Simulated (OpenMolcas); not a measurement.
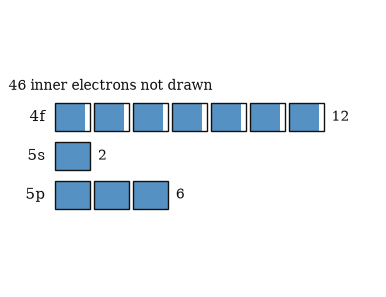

Figure 1. The outer shells of the leading configuration of the lowest level: a box for each of the 2l + 1 orbitals, shaded by the share of the shell that is filled, with the electron count at the right.

Multiconfigurational calculation: Tm³⁺ (part 1 of 2)

- system: Tm³⁺, among 6 point charges of −1 e at 2.79 Å, trigonal antiprism (D3d), axial distortion 0.92, whose field is part of the energies.
- method: state-averaged CASSCF, active space 12 electrons in the shell 4f, basis ANO-RCC-VDZP, DKH2 scalar Hamiltonian, spin-orbit coupling by RASSI with atomic mean-field integrals (OpenMolcas)

Summary:

- outcome: converged
- energy of the lowest spin-free term: −13556.78800 hartree
- energy of the lowest spin-orbit level: −13556.82007 hartree
- largest spread among components of a term: 0.1 cm⁻¹
- hardware: 1 thread of Intel Xeon (Granite Rapids), 128 GiB of memory available, shared host
- wall time: 9.3 s

Notes:

Without dynamic correlation the splittings between terms come out too large, often by 20 to 50 %. Limits: point charges have no covalency.

Input:
```
&GATEWAY
Coord
1

Tm 0.0 0.0 0.0
Basis=ANO-RCC-VDZP
Group=XYZ
NoMove
AngMom=0.0 0.0 0.0
AMFI
XField
3 Angstrom 0
0.000000 2.148389 1.780035 -1.000000
1.860560 -1.074195 1.780035 -1.000000
1.860560 1.074195 -1.780035 -1.000000
&SEWARD
&RASSCF
FileOrb=start.orb
Symmetry=1
Spin=3
nActEl=12 0 0
Inactive=15 12
Ras2=0 7
CIRoot=21 21 1
SDav=21
CIMx=300
Iter=120 100
PrWF=0.3
OrbListing=Nothing
MaxOrb=0
>>> COPY $Project.JobIph JOB001
&RASSCF
FileOrb=start.orb
Symmetry=1
Spin=1
nActEl=12 0 0
Inactive=15 12
Ras2=0 7
CIRoot=28 28 1
SDav=28
CIMx=300
Iter=120 100
PrWF=0.3
OrbListing=Nothing
MaxOrb=0
CIOnly
>>> COPY $Project.JobIph JOB002
&RASSI
NrOfJobIphs=2 21 27
1 2 3 4 5 6 7 8 9 10 11 12 13 14 15 16 17 18 19 20 21
1 2 3 4 5 6 7 8 9 10 11 12 13 14 15 16 17 18 19 20 21 22 23 24 25 26 27
IphNames
JOB001
JOB002
EJob
SpinOrbit
DIPRint=1.0
SOCoupling=1000.0
Subsets=2
Property=9
'ANGMOM' 1 'ANGMOM' 2 'ANGMOM' 3 'MLTPL  1' 1 'MLTPL  1' 2 'MLTPL  1' 3
'AMFI' 1 'AMFI' 2 'AMFI' 3
SOProperty=3
'ANGMOM' 1 'ANGMOM' 2 'ANGMOM' 3
```

The file start.orb holds starting orbitals from an earlier step. A driver script formed the levels outside the program, from RASSI's spin-orbit matrix and the active-space energies, averaged over the components of each term or state.

Launched with:
```bash
OMP_NUM_THREADS=1 MOLCAS_MEM=2252 MOLCAS_PROJECT=a pymolcas a.inp > a.log  # once for each step of the input, in one work folder
```

Output (extracts):
```
--- SEWARD ---
Basis set label: TM.ANO-RCC...7S6P4D2F1G.

      Electronic valence basis set:
      ------------------
      Associated Effective Charge  69.000000 au
      Associated Actual Charge     69.000000 au
      Nuclear Model: Point charge

      Shell  nPrim  nBasis  Cartesian Spherical Contaminant
         s      25       7        X
         p      22       6        X
         d      15       4                 X
         f      11       2                 X
         g       4       1                 X
                  Relativistic Douglas-Kroll-Hess integrals:
                    - DKH order of Hamiltonian: 2
                    - DKH order of Properties : 0
                  Atomic mean-field integrals
--- RASSCF ---
Wave function specifications:
      -----------------------------

      Number of closed shell electrons          54
      Number of electrons in active shells      12
      Max number of holes in RAS1 space          0
      Max nr of electrons in RAS3 space          0
      Number of inactive orbitals               27
      Number of active orbitals                  7
      Number of secondary orbitals              34
      Spin quantum number                      1.0
      State symmetry                             1
Orbital specifications:
      -----------------------

      Symmetry species                           1   2
                                                ag  au
      Frozen orbitals                            0   0
      Inactive orbitals                         15  12
      Active orbitals                            0   7
      RAS1 orbitals                              0   0
      RAS2 orbitals                              0   7
      RAS3 orbitals                              0   0
      Secondary orbitals                        21  13
      Deleted orbitals                           0   0
      Number of basis functions                 36  32
      Number of CSFs                            21
      Number of root(s) required                21
      Iter CI   SX   CI       RASSCF       Energy    max ROT     max BLB   max BLB  Level Ln srch  Step   QN
          iter iter root      energy       change     param      element    value   shift minimum  type update
 Nr of preliminary CI iterations:   1
      Total energies have been shifted. Add               -13000.00 au
        1   1    7    0  -556.58409940    0.00E+00  -6.45E-02   15  28 2  4.28E-01*  0.03   0.00    SX    NO
        2   1    8    0  -556.61112434   -2.70E-02*  7.30E-02   19  32 2 -4.37E-01*  0.00   0.00    SX    NO
        3   1    7    0  -556.57681861    3.43E-02* -7.52E-02   18  31 2  5.04E-01*  0.02   0.00    SX    NO
        4   1    8    0  -556.58068544   -3.87E-03* -7.87E-02   19  32 2 -4.75E-01*  0.00   0.00    SX    NO
        5   1    7    0  -556.54678867    3.39E-02*  2.45E-02   19  32 2  5.48E-01*  0.04   0.48    LS   YES
        6   1    7    0  -556.71884614   -1.72E-01* -2.96E-02   13  26 2  2.16E-01*  0.00   1.66    SX   YES
        7   1    8    0  -556.73049868   -1.17E-02*  2.49E-02   19  32 2 -1.68E-01*  0.00   0.55    SX   YES
        8   1    7    0  -556.73432638   -3.83E-03*  2.26E-02   19  32 2  1.55E-01*  0.00   0.53    SX   YES
        9   1    8    0  -556.73731526   -2.99E-03* -2.10E-02   19  32 2 -1.38E-01*  0.00   0.52    SX   YES
       10   1    7    0  -556.73844182   -1.13E-03* -2.00E-02   19  32 2  1.34E-01*  0.00   0.51    SX   YES
       11   1    8    0  -556.73978762   -1.35E-03*  1.93E-02   19  32 2 -1.25E-01*  0.00   0.51    SX   YES
       12   1    7    0  -556.74018192   -3.94E-04*  1.88E-02   19  32 2  1.24E-01*  0.00   0.51    SX   YES
       13   1    8    0  -556.74095292   -7.71E-04*  1.84E-02   19  32 2 -1.18E-01*  0.00   0.51    SX   YES
       14   1    7    0  -556.74105742   -1.05E-04* -1.81E-02   19  32 2  1.19E-01*  0.00   0.50    SX   YES
       15   1    8    0  -556.74157053   -5.13E-04* -1.79E-02   19  32 2 -1.15E-01*  0.00   0.51    SX   YES
       16   1    7    0  -556.74153728    3.33E-05* -1.28E-02   19  32 2  1.16E-01*  0.00   0.50    SX   YES
       17   1    7    0  -556.74926490   -7.73E-03*  3.86E-03   19  32 2 -4.97E-02*  0.00   0.70    QN   YES
       18   1    5    0  -556.75103475   -1.77E-03*  2.98E-05   10  23 2  1.73E-04*  0.00   1.00    QN   YES
       19   1    4    0  -556.75103479   -3.55E-08*  4.28E-06   10  23 2  2.27E-05   0.00   1.15    QN   YES
       20   1    3    0  -556.75103479   -6.44E-10   1.17E-07    8  24 2 -5.47E-07   0.00   1.01    QN   YES
      Convergence after 20 iterations
       21   1    3    0  -556.75103479   -7.28E-12   1.17E-07   18  24 2 -6.77E-08   0.00   1.01    QN   YES
      Natural orbitals and occupation numbers for root  1
      sym 2:   2.000000   1.699254   1.699254   1.946345   1.354402   1.354402   1.946345
      Natural orbitals and occupation numbers for root  2
      sym 2:   2.000000   1.414381   1.414381   1.599789   1.985830   1.599789   1.985830
      Natural orbitals and occupation numbers for root  3
      sym 2:   1.978511   1.620553   1.400936   1.978511   1.620553   1.400936   2.000000
::    RASSCF root number  1 Total energy: -13556.78800310
::    RASSCF root number  2 Total energy: -13556.78789206
::    RASSCF root number  3 Total energy: -13556.78789206
::    RASSCF root number  4 Total energy: -13556.78758795
::    RASSCF root number  5 Total energy: -13556.78758795
::    RASSCF root number  6 Total energy: -13556.78719078
::    RASSCF root number  7 Total energy: -13556.78712800
::    RASSCF root number  8 Total energy: -13556.78671736
::    RASSCF root number  9 Total energy: -13556.78671736
::    RASSCF root number 10 Total energy: -13556.78642463
::    RASSCF root number 11 Total energy: -13556.78642463
::    RASSCF root number 12 Total energy: -13556.75140462
::    RASSCF root number 13 Total energy: -13556.75140439
::    RASSCF root number 14 Total energy: -13556.75098047
::    RASSCF root number 15 Total energy: -13556.75098047
::    RASSCF root number 16 Total energy: -13556.75082003
::    RASSCF root number 17 Total energy: -13556.75082003
::    RASSCF root number 18 Total energy: -13556.75079007
::    RASSCF root number 19 Total energy: -13556.61884278
::    RASSCF root number 20 Total energy: -13556.61884278
::    RASSCF root number 21 Total energy: -13556.61727907
--- RASSCF ---
Wave function specifications:
      -----------------------------

      Number of closed shell electrons          54
      Number of electrons in active shells      12
      Max number of holes in RAS1 space          0
      Max nr of electrons in RAS3 space          0
      Number of inactive orbitals               27
      Number of active orbitals                  7
      Number of secondary orbitals              34
      Spin quantum number                      0.0
      State symmetry                             1
Orbital specifications:
      -----------------------

      Symmetry species                           1   2
                                                ag  au
      Frozen orbitals                            0   0
      Inactive orbitals                         15  12
      Active orbitals                            0   7
      RAS1 orbitals                              0   0
      RAS2 orbitals                              0   7
      RAS3 orbitals                              0   0
      Secondary orbitals                        21  13
      Deleted orbitals                           0   0
      Number of basis functions                 36  32
      Number of CSFs                            28
      Number of root(s) required                28
      Iter CI   SX   CI       RASSCF       Energy    max ROT     max BLB   max BLB  Level Ln srch  Step   QN
          iter iter root      energy       change     param      element    value   shift minimum  type update
 Nr of preliminary CI iterations:   1
        1   1    0    0-13556.66603664    0.00E+00   0.00E+00   19  32 2 -8.02E-03*  0.00   0.00    SX    NO
      Natural orbitals and occupation numbers for root  1
      sym 2:   1.250826   1.439746   1.439746   1.994031   1.984730   1.984730   1.906190
      Natural orbitals and occupation numbers for root  2
      sym 2:   1.211492   1.834932   1.999349   1.959372   1.256139   1.782900   1.955817
      Natural orbitals and occupation numbers for root  3
      sym 2:   1.351973   1.678942   1.964893   1.981818   1.916216   1.151842   1.954315
::    RASSCF root number  1 Total energy: -13556.74652529
::    RASSCF root number  2 Total energy: -13556.74647630
::    RASSCF root number  3 Total energy: -13556.74647630
::    RASSCF root number  4 Total energy: -13556.74604763
::    RASSCF root number  5 Total energy: -13556.74604763
::    RASSCF root number  6 Total energy: -13556.74593639
::    RASSCF root number  7 Total energy: -13556.74593638
::    RASSCF root number  8 Total energy: -13556.74586874
::    RASSCF root number  9 Total energy: -13556.74577214
::    RASSCF root number 10 Total energy: -13556.66032739
::    RASSCF root number 11 Total energy: -13556.66032739
::    RASSCF root number 12 Total energy: -13556.65947679
::    RASSCF root number 13 Total energy: -13556.65947679
::    RASSCF root number 14 Total energy: -13556.65893033
::    RASSCF root number 15 Total energy: -13556.63366991
::    RASSCF root number 16 Total energy: -13556.63360790
::    RASSCF root number 17 Total energy: -13556.63360790
::    RASSCF root number 18 Total energy: -13556.63342225
::    RASSCF root number 19 Total energy: -13556.63342225
::    RASSCF root number 20 Total energy: -13556.63312786
::    RASSCF root number 21 Total energy: -13556.63307583
::    RASSCF root number 22 Total energy: -13556.63260903
::    RASSCF root number 23 Total energy: -13556.63260903
::    RASSCF root number 24 Total energy: -13556.63186432
::    RASSCF root number 25 Total energy: -13556.63186432
::    RASSCF root number 26 Total energy: -13556.63074161
::    RASSCF root number 27 Total energy: -13556.63074157
::    RASSCF root number 28 Total energy: -13556.41103658
```

(Continued in part 2.)
